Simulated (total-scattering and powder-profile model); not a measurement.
# Distances between atoms in CsFe₂As₂: the function G(r)

CsFe₂As₂, tetragonal, space group I4/mmm (No. 139), with a = 3.672 Å and c = 16.013 Å (computed by DFT). The reduced pair distribution function G(r) below was computed from this structure for neutrons, with data up to Q = 35 Å⁻¹.

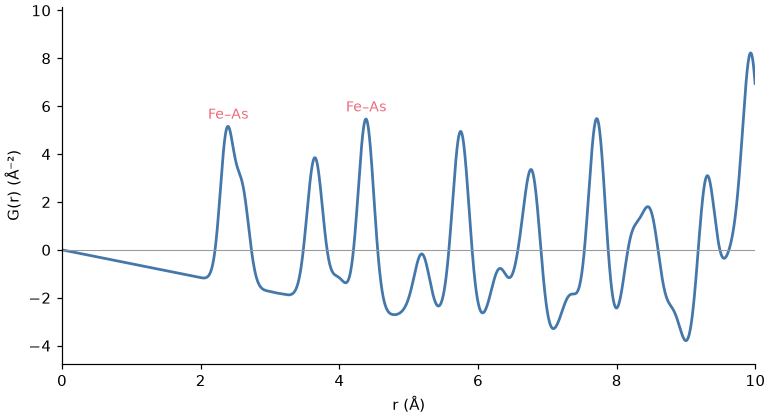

The first peak, at 2.39 Å, comes from Fe–As pairs: in the structure Fe has four As neighbours at 2.38 Å. Fe–Fe pairs at 2.60 Å lie under the same peak or beside it. Next come Cs–As pairs at 3.60 Å, As–As pairs at 3.67 Å, Cs–Cs pairs at 3.67 Å and Fe–Fe pairs at 3.67 Å. Below the first distance there are no pairs, so G(r) falls along −4πρ₀r, here with ρ₀ = 0.046 atoms/Å³.
